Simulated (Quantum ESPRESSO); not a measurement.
# Structure of Ti₂Sn

Ti₂Sn in the hexagonal space group P6₃/mmc; a = 4.682 Å and c = 5.547 Å. This is the relaxed structure, by PBEsol in Quantum ESPRESSO.

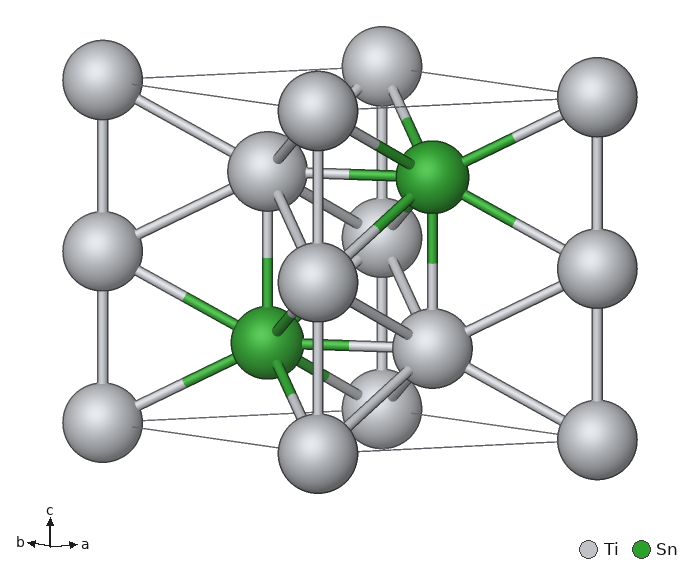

Of the 4 Ti atoms in the cell, 2 have six Ti and five Sn neighbours, five at 2.70–2.77 Å and six at 3.04 Å. The other 2 have eight Ti and six Sn neighbours, two at 2.77 Å and twelve at 3.04 Å. Around each Sn lie 11 Ti, five at 2.70–2.77 Å and six at 3.04 Å.

The conventional cell holds 2 formula units in 105.3 Å³, which makes a density of 6.76 g/cm³.

Cost of the run (Quantum ESPRESSO's pw.x, cell relaxation, PBEsol, Ti2Sn, 6 atoms, k-mesh 6×6×6, cutoff 612.3 eV): 4.9 min of wall time on 4 MPI ranks of Arm Neoverse V1, shared host.

[This study's Quantum ESPRESSO runs used version 7.5.]
